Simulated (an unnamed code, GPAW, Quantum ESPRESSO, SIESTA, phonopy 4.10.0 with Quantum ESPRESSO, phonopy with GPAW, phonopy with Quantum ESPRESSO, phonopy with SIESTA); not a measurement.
## BeS (F-43m): phonons from several programs

How far do programs and bases agree on the phonons of BeS (F-43m)?

Program: Quantum ESPRESSO 7.5. Level of theory: DFT PBE, plane waves, GBRV ultrasoft pseudopotentials (first level). Results are calculated unless marked as measured.

The database entry behind the starting cell differs from later determinations by our own check (0.1 to 0.3 % short, probably kX units), so it need not match the best structure at ambient conditions.

### 1. The structure

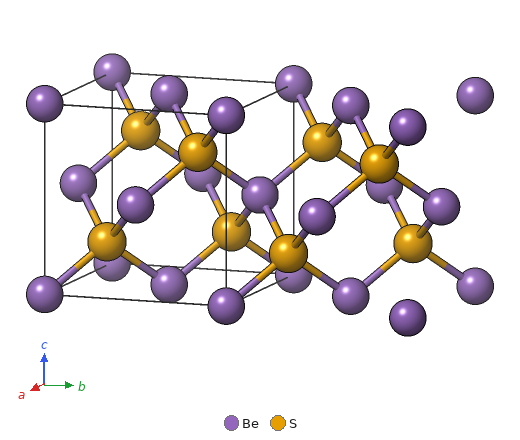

The starting structure, seen slightly off an axis (beryllium purple, sulfur orange). 1×2×1 cells are drawn. This picture shows the conventional cell, with its axes. Bonds to atoms that aren't drawn are left out. Some periodic images of atoms are drawn too.

### 2. A probe with smearing

A cheap run with smearing and empty bands tells whether the crystal has a gap, which sets the smearing width and the k meshes later on.

This step: DFT PBE, scalar-relativistic, plane waves, PAW; PAW set soft_1 (unnamed code).

The input, input.yaml:

```yaml
crystal:
  lattice:
    - [-2.425, 0.0, 2.425]
    - [0.0, 2.425, 2.425]
    - [-2.425, 2.425, 0.0]
  atoms:
    - { symbol: Be, position: [0.0, 0.0, 0.0] }
    - { symbol: S, position: [0.25, 0.25, 0.25] }
kpoints:
  mp_grid: { grid: [6, 6, 6] }
hamiltonian:
  xc: pbe
  pseudopotentials: { kind: paw, paw: { folder: soft_1 } }
scf:
  occupations: { method: gaussian, width: 0.1 }
output:
  forces: true
  stress: true
  eigenvalues: true
```

Started as:

```bash
dft run input.yaml --threads 4 --pin off --max-ram 9216MiB --backend cpu --events-out ev --progress --plain --runs-dir out
```

Numbers of over 12 decimals in the logs are rounded to 6 here.

The program printed:

```text
Engine: dft, aarch64-unknown-linux-gnu
Pseudopotentials: kind: paw
Pseudopotential: Be, paw, valence charge 2, recommended cutoff 420 eV (normal), soft_1/Be.paw
Pseudopotential: S, paw, valence charge 6, recommended cutoff 420 eV (normal), soft_1/S.paw
Functional definition: PBE
  parameter kappa = 0.804
  parameter beta = 0.066725
  exchange = pbe_x(kappa = kappa, mu = beta*pi^2/3)
  correlation = pbe_c(beta = beta)
Crystal: 2 atoms, lattice volume = 28.521 Å³
Basis set: ecut = 420 eV, 537 PW (Γ), exchange–correlation on 48×48×48 points (8 copies of the dense FFT grid, shifted against one another)
Bands: 8, of which v1, the nominal top of the filled ones, is band 4 counted from 1 (3 counted from 0)
Symmetry: 24 space group operations
Space group: F-43m (ITA 216), of the structure as read, at distance tolerance 3.1e-5 Å
k-points: 16 of 216 (time reversal used)
[...]
E_aug_tail   = -0.000001  (compensation charges beyond the density's cutoff)
  E_ewald      = -300.820390
  E_smearing   = -0.000000  (= −TS)
  E_closure    = -0.000000  (closes the sum)
  Σ components = -996.960859   (vs F -996.960859, Δ=0.00e0)
--- Forces (eV/Å), atoms counted from 1 ---
  atom   1  Be    -0.00000000    -0.00000000     0.00000000
  atom   2  S     -0.00000000    -0.00000000    -0.00000000
  max |Σ_I F_I| component: 8.33e-17 eV/Å
--- Stress (GPa, compression-positive) ---
        1.564371      -0.000000       0.000000
       -0.000000       1.564371       0.000000
        0.000000       0.000000       1.564371
  P = ⅓ Tr σ = 1.5644 GPa (15.644 kbar)
--- Band table (eV; the first three rows and the last of 16) ---
  k-point 0: bands = ["-8.3497", "5.3405", "5.3405", "5.3405", "10.9934", "10.9934", "10.9934", "11.2284"]
  k-point 1: bands = ["-8.0392", "3.4523", "5.0145", "5.0145", "10.9211", "11.5567", "11.5567", "13.2018"]
  k-point 2: bands = ["-7.2642", "0.7821", "4.5114", "4.5114", "10.8479", "11.9789", "11.9789", "15.7374"]
  k-point 15: bands = ["-6.1561", "0.7428", "1.9240", "2.1507", "10.4836", "11.9847", "15.3488", "15.7728"]
[key lines of the parts left out:]
SCF converged after 7 iterations
Free energy (F): -996.960859 eV
Fermi energy:    6.895615 eV
```

Run time: 0.26 s. Hardware: 4 threads of Arm Neoverse V2, shared host; peak memory 0.24 GiB; 0.65 s of CPU time.

Numbers from this step:

```
pressure          : 1.564 GPa
gap on the k-mesh : 3.110 eV
volume per atom   : 14.26 Å³
```

A gap of 3.1 eV opens on this mesh, so the crystal is taken as an insulator; the start stands at 1.6 GPa.

### 3. Relaxing the cell, Quantum ESPRESSO PBE

A level has its own equilibrium cell, which is sought here; levels that aren't relaxed below take the first one's cell. Plane waves with GBRV ultrasoft potentials: the basis doesn't move with the atoms and converges with the cutoff.

This step: DFT PBE, plane waves, GBRV ultrasoft pseudopotentials (Quantum ESPRESSO 7.5).

The input, relax.py:

```python
import os
import numpy as np
from ase.io import read, write
from ase.calculators.espresso import Espresso, EspressoProfile
from ase.constraints import FixSymmetry
from ase.optimize import BFGS
from ase.filters import FrechetCellFilter

def calculator(label):
    return Espresso(profile=EspressoProfile(command='mpirun -n 4 pw.x -nk 4', pseudo_dir=os.path.abspath('pseudo')), directory=label,
                    pseudopotentials={'Be': 'Be.upf', 'S': 'S.upf'}, kpts=(8, 8, 8),
                    input_data=dict(ecutwfc=61.0, ecutrho=366.0, occupations='smearing', smearing='gaussian', degauss=0.002, conv_thr=1e-10,
                                    mixing_beta=0.7, electron_maxstep=200, tprnfor=True, tstress=True))

atoms = read('POSCAR')
atoms.set_constraint(FixSymmetry(atoms, symprec=1e-3))
atoms.calc = calculator('relax')
opt = BFGS(FrechetCellFilter(atoms), trajectory='relax.traj')
if not opt.run(fmax=0.002, steps=80):
    raise RuntimeError('relaxation not converged')
print('cell', atoms.cell.cellpar().round(4), 'volume per atom', round(atoms.get_volume() / len(atoms), 4))
```

The input, POSCAR:

```
Be S 
 1.0000000000000000
    -2.4249999999999998    0.0000000000000000    2.4249999999999998
     0.0000000000000000    2.4249999999999998    2.4249999999999998
    -2.4249999999999998    2.4249999999999998    0.0000000000000000
 Be  S  
   1   1
Direct
 -0.0000000000000000  0.0000000000000000 -0.0000000000000000
  0.2500000000000000  0.2500000000000000  0.2500000000000000
```

Started as:

```bash
python relax.py
```

The program printed:

```text
[clock times left out]
Step          Energy          fmax
BFGS:    0     -714.324807        0.145546
BFGS:    1     -714.325631        0.118550
BFGS:    2     -714.327282        0.001891
cell [ 3.4487  3.4487  3.4487 60.     60.     60.    ] volume per atom 14.5023
```

Step by step:

```
step  energy less that of the first step (eV)  volume (Å³)
   1                                   0.0000        28.52
   2                                  -0.0008        28.61
   3                                  -0.0025        29.00
```

```
conventional cell, symmetrised  before  after  change
                         a (Å)   4.850  4.877  +0.6 %
                         b (Å)   4.850  4.877  +0.6 %
                         c (Å)   4.850  4.877  +0.6 %
              volume (Å³/atom)   14.26  14.50  +1.7 %
```

The relaxed structure:

```
Be S
1.0
    -2.43863    0.00000    2.43863
     0.00000    2.43863    2.43863
    -2.43863    2.43863    0.00000
Be S
1 1
Direct
  0.00000 0.00000 0.00000
  0.25000 0.25000 0.25000
```

Numbers from this step:

```yaml
volume_per_atom: 14.50 Å³
```

The cutoff is raised for this step, since the stress converges more slowly than the forces and a low one would shrink the cell.

### 4. Forces on displaced supercells, Quantum ESPRESSO PBE (own cell)

Moving one atom of a 2×2×2 supercell by 0.01 Å and reading all forces gives a row of force constants; symmetry keeps the number of cells small.

The input, forces.py:

```python
import os
import numpy as np
from ase.io import read, write
from ase.calculators.espresso import Espresso, EspressoProfile
from glob import glob

def calculator(label):
    return Espresso(profile=EspressoProfile(command='mpirun -n 4 pw.x -nk 4', pseudo_dir=os.path.abspath('pseudo')), directory=label,
                    pseudopotentials={'Be': 'Be.upf', 'S': 'S.upf'}, kpts=(4, 4, 4),
                    input_data=dict(ecutwfc=45.0, ecutrho=270.0, occupations='smearing', smearing='gaussian', degauss=0.002, conv_thr=1e-10,
                                    mixing_beta=0.7, electron_maxstep=200, tprnfor=True, tstress=False))

forces = []
for name in sorted(glob('POSCAR-*')):
    atoms = read(name, format='vasp')
    atoms.calc = calculator(name.replace('POSCAR', 'disp'))
    forces.append(atoms.get_forces())
    print(name, 'energy', round(atoms.get_potential_energy(), 6), 'eV  largest force', round(float(abs(forces[-1]).max()), 5), 'eV/A', flush=True)
np.save('forces.npy', np.array(forces))
```

The input, POSCAR:

```
Be S 
 1.0000000000000000
    -2.4386302000000000    0.0000000000000000    2.4386301999999991
     0.0000000000000000    2.4386301999999995    2.4386302000000000
    -2.4386302000000000    2.4386301999999986    0.0000000000000000
 Be  S  
   1   1
Direct
 -0.0000000000000000  0.0000000000000000  0.0000000000000000
  0.2500000000000001  0.2500000000000000  0.2500000000000000
```

The input, displace.py:

```python
import phonopy
from phonopy.interface.calculator import read_crystal_structure, write_supercells_with_displacements

cell, info = read_crystal_structure('POSCAR', interface_mode='vasp')
ph = phonopy.Phonopy(cell, supercell_matrix=[2, 2, 2], primitive_matrix='P')
ph.generate_displacements(distance=0.01)
write_supercells_with_displacements('vasp', ph.supercell, ph.supercells_with_displacements)
ph.save('phonopy_disp.yaml')
print(len(ph.supercells_with_displacements), 'displaced supercells of', len(ph.supercell), 'atoms')
```

Started as:

```bash
python displace.py
python forces.py
```

The program printed:

```text
POSCAR-001 energy -5714.61439 eV  largest force 0.06449 eV/A
POSCAR-002 energy -5714.61427 eV  largest force 0.08146 eV/A
```

Hardware: 4 MPI ranks.

The largest force components lie between 0.064 and 0.081 eV/Å. The forces are taken at 45 Ry, well under the cutoff of the relaxation, so they carry a larger basis error.

### 5. From forces to phonons, Quantum ESPRESSO PBE (own cell)

Forces over shifts give the constants, symmetry fills in the rest, and the drift of the forces is removed so that the acoustic modes vanish at Γ. Only wavevectors that fit the supercell are exact.

The input, phonons.py:

```python
import numpy as np
import phonopy

ph = phonopy.load('phonopy_disp.yaml', produce_fc=False, is_nac=False)
f = np.load('forces.npy')
ph.forces = f - f.mean(axis=1, keepdims=True)
ph.produce_force_constants()
ph.symmetrize_force_constants()
ph.run_mesh([2, 2, 2], is_gamma_center=True)
for q, w, x in zip(ph.mesh.qpoints, ph.mesh.weights, ph.mesh.frequencies):
    print('q', np.round(q, 4), 'weight', w, 'THz', np.round(x, 3))
ph.run_mesh([15, 15, 15], is_gamma_center=True)
ph.run_thermal_properties(temperatures=[100, 300], cutoff_frequency=0.05)
for t, F, S, C in zip(*ph.thermal_properties.thermal_properties):
    print(f'T {t:.0f} K  F {F:.3f} kJ/mol  S {S:.3f} J/K/mol  Cv {C:.3f} J/K/mol')
```

Started as:

```bash
python phonons.py
```

The program printed:

```text
q [0. 0. 0.] weight 1 THz [-0.     0.     0.    16.738 16.738 16.738]
q [-0.5  0.   0. ] weight 4 THz [ 4.929  4.929 11.018 16.1   16.1   18.086]
q [-0.5 -0.5  0. ] weight 3 THz [ 6.992  6.992 11.035 14.978 14.978 19.466]
T 100 K  F 14.109 kJ/mol  S 5.329 J/K/mol  Cv 11.336 J/K/mol
T 300 K  F 10.455 kJ/mol  S 31.240 J/K/mol  Cv 36.446 J/K/mol
```

Worked out from the results:

- share of modes beyond 3i cm⁻¹ on the dense interpolated mesh: 0
- mean frequency: 397.4 cm⁻¹
- Debye temperature (second moment): 802 K
- logarithmic mean frequency: 353.6 cm⁻¹
- lowest frequency on the path: 0 cm⁻¹
- highest optical zone-centre mode (no LO-TO term): 558.3 cm⁻¹
- lowest optical zone-centre mode: 558.3 cm⁻¹
- lowest mode on the q mesh (acoustic ones at the zone centre apart): 164.4 cm⁻¹
- zero-point energy per atom: 73.91 meV
- heat capacity at 300 K: 18.23 J/(mol atoms K)
- vibrational entropy at 300 K: 15.63 J/(mol atoms K)

No LO-TO term; unit eigenvectors of the mass-weighted matrix. Modes at Γ, with each element's share of the kinetic energy:

```
mode  frequency (cm⁻¹)  symmetry  Be %  S %
   1               0.0        T2    22   78
   2               0.0        T2    22   78
   3               0.0        T2    22   78
   4             558.3        T2    78   22
   5             558.3        T2    78   22
   6             558.3        T2    78   22
```

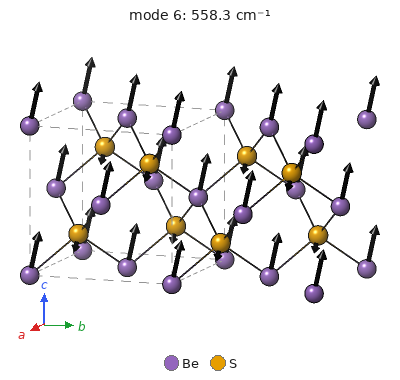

Displacement patterns of mode 6 at Γ; arrows are exaggerated. Bonds to atoms that aren't drawn are left out. 1×2×1 conventional cells are drawn. Some periodic images of atoms are drawn too.

Frequencies (cm⁻¹) at each irreducible wavevector; negative means imaginary. Frequencies by wavevector:

```
q (fractions)  star  mode 1  mode 2  mode 3  mode 4  mode 5  mode 6
        0 0 0     1       0       0       0   558.3   558.3   558.3
     -0.5 0 0     4   164.4   164.4   367.5     537     537   603.3
  -0.5 -0.5 0     3   233.2   233.2   368.1   499.6   499.6   649.3
```

Phonopy, no LO-TO term. Phonon branches along the path, in cm⁻¹:

```
    point  branch 1  branch 2  branch 3  branch 4  branch 5  branch 6
        Γ         0         0         0       558       558       558
        X       233       233       368       500       500       649
        U       215       290       345       511       530       613
jump to K       215       290       345       511       530       613
        Γ         0         0         0       558       558       558
        L       164       164       368       537       537       603
        W       263       268       338       506       564       585
        X       233       233       368       500       500       649
```

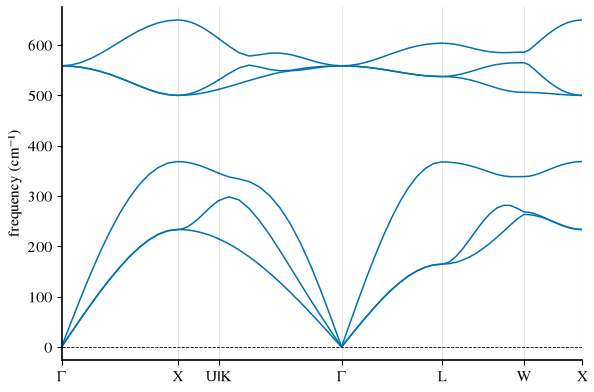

Phonon branches along the path.

The phonon density of states has structure finer than the step of the table below, so its rows give means over 25 cm⁻¹, whole bins alone (the curve runs from -10 to 678 cm⁻¹). Peaks (cm⁻¹: height): Be 544.1: 0.0430, 591.7: 0.0296; S 215.1: 0.0133, 340.6: 0.0245, 544.1: 0.00919.

Phonopy on the run's constants, 21x21x21 mesh, Gaussian sigma 4.9 cm-1. Phonon density of states against wavenumber; means over each step; values in 1/cm⁻¹/cell:

```
wavenumber (cm⁻¹)       Be        S
               25   3.5e-5   1.2e-4
               50   1.4e-4   5.1e-4
               75   3.1e-4  0.00112
              100   6.0e-4  0.00221
              125  0.00100  0.00380
              150  0.00177  0.00691
              175  0.00288   0.0116
              200  0.00295   0.0125
              225  0.00275   0.0125
              250  0.00172  0.00953
              275  0.00133  0.00900
              300   5.0e-4  0.00477
              325   4.4e-4  0.00969
              350   3.3e-4   0.0175
              375   1.0e-5  0.00140
              400        0        0
              425        0        0
              450        0        0
              475   4.0e-6   8.0e-7
              500  0.00777  0.00198
              525   0.0258  0.00604
              550   0.0310  0.00610
              575   0.0102  0.00114
              600   0.0210  0.00129
              625  0.00617   2.1e-4
              650  0.00122   1.3e-5
```

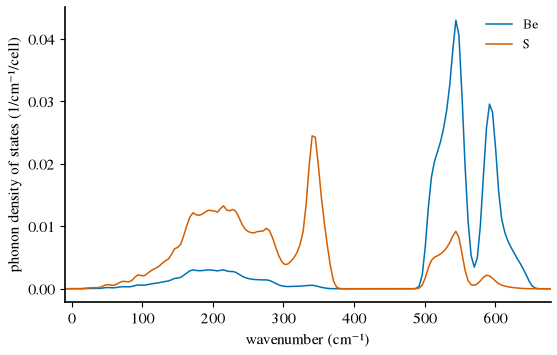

Phonon density of states against wavenumber.

Harmonic thermodynamic functions per atom, summed by phonopy over a mesh off the zone centre; melting is ignored. Thermodynamic functions:

```
T (K)  F_vib (meV/atom)  S (J/mol-atom/K)  C_V (J/mol-atom/K)
    0             73.91                 0                   0
   50             73.85             0.447               1.356
  100             73.11             2.674               5.672
  200             67.06             9.161               13.52
  300             54.15             15.63               18.23
  400             34.96             21.25                20.7
  500             10.39             26.03               22.07
  600            -18.77             30.13               22.88
  700            -51.89              33.7                23.4
  800            -88.49             36.85               23.74
  900            -128.2             39.66               23.99
 1000            -170.6              42.2               24.16
```

The lowest mode on the 2×2×2 mesh, acoustic ones at Γ apart, lies at 164 cm⁻¹.

### 6. The level's own cell, SIESTA PBE SZP

A level has its own equilibrium cell, which is sought here; levels that aren't relaxed below take the first one's cell. Strictly confined atomic orbitals (SZP) keep the basis small; forces then carry an error of the basis and a ripple from the real-space grid.

This step: DFT PBE, numerical atomic orbitals (SZP), PseudoDojo norm-conserving pseudopotentials converted to PSML (SIESTA 5.4.2).

The input, relax.py:

```python
import os
import numpy as np
from ase.io import read, write
from ase.units import Rydberg
from ase.calculators.siesta import Siesta
from ase.calculators.siesta.parameters import Species
from ase.constraints import FixSymmetry
from ase.optimize import BFGS
from ase.filters import FrechetCellFilter

def calculator(label):
    return Siesta(label='siesta', directory=label, command='mpirun -n 4 siesta < PREFIX.fdf > PREFIX.out', xc='PBE', basis_set='SZP',
                  energy_shift=0.002 * Rydberg, mesh_cutoff=800 * Rydberg, spin='non-polarized', pseudo_path=os.path.abspath('pseudo'), symlink_pseudos=True,
                  species=[Species(symbol=e, basis_set='SZP', pseudopotential=e + '.psml') for e in ['Be', 'S']],
                  fdf_arguments={'kgrid.MonkhorstPack': ['8 0 0 0.0', '0 8 0 0.0', '0 0 8 0.0'], 'SCF.DM.Tolerance': 1e-6, 'MaxSCFIterations': 200, 'SCF.MustConverge': True,
                                 'ElectronicTemperature': '0.01 eV', 'SCF.Mixer.Weight': 0.2, 'SCF.Mixer.History': 8, 'Diag.ParallelOverK': True, 'PAO.Polarization.NonPerturbative': True,
                                 'Grid.CellSampling': ['0.5 0.5 0.0', '0.5 0.0 0.5', '0.0 0.5 0.5']})

atoms = read('POSCAR')
atoms.set_constraint(FixSymmetry(atoms, symprec=1e-3))
atoms.calc = calculator('relax')
opt = BFGS(FrechetCellFilter(atoms), trajectory='relax.traj')
if not opt.run(fmax=0.002, steps=80):
    raise RuntimeError('relaxation not converged')
print('cell', atoms.cell.cellpar().round(4), 'volume per atom', round(atoms.get_volume() / len(atoms), 4))
```

POSCAR is that of step 4.

Started as:

```bash
python relax.py
```

The program printed:

```text
[clock times left out]
Step          Energy          fmax
BFGS:    0     -681.128709        0.110073
BFGS:    1     -681.129145        0.075646
BFGS:    2     -681.129312        0.002214
BFGS:    3     -681.129313        0.000093
cell [ 3.4576  3.4576  3.4576 60.     60.     60.    ] volume per atom 14.6144
```

Hardware: 4 MPI ranks.

Relaxation path:

```
step  energy less that of the first step (eV)  largest force (eV/Å)  volume (Å³)
   1                                   0.0000                0.0003        29.00
   2                                  -0.0004                0.0003        29.07
   3                                  -0.0006                0.0008        29.22
   4                                  -0.0006                0.0008        29.23
```

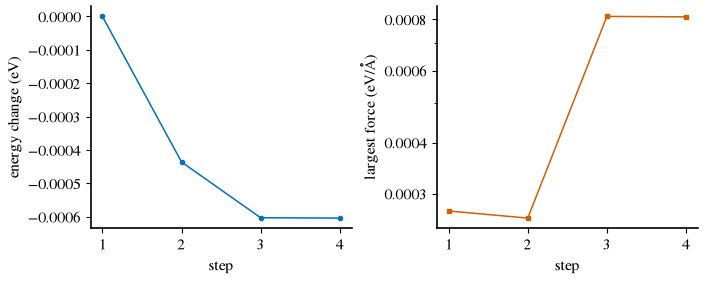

Energy and largest force along the relaxation.

```
conventional cell, symmetrised  before  after  change
                         a (Å)   4.877  4.890  +0.3 %
                         b (Å)   4.877  4.890  +0.3 %
                         c (Å)   4.877  4.890  +0.3 %
              volume (Å³/atom)   14.50  14.61  +0.8 %
```

The relaxed structure:

```xyz
2
Lattice="-2.4449 0.0000 2.4449 0.0000 2.4449 2.4449 -2.4449 2.4449 0.0000" Properties=species:S:1:pos:R:3 pbc="T T T"
Be    0.0000    0.0000    0.0000
S    -1.2224    1.2224    1.2224
```

Numbers from this step:

```
volume per atom : 14.61 Å³
```

Its volume is 0.8 % above that of the first level.

(Part 1 of 3 ends here.)

[Host names and launcher messages were left out of these logs when they were recorded.]

[Logs are printed without paths, hosts, clocks, repeated set-up lines and the standing remarks that a program may print on its own settings, such as how far it seeks lower states.]

[Hosts, paths, dates, database ids (printed as entryN), source tags and the programs' standing remarks are cut or masked in the printed files.]
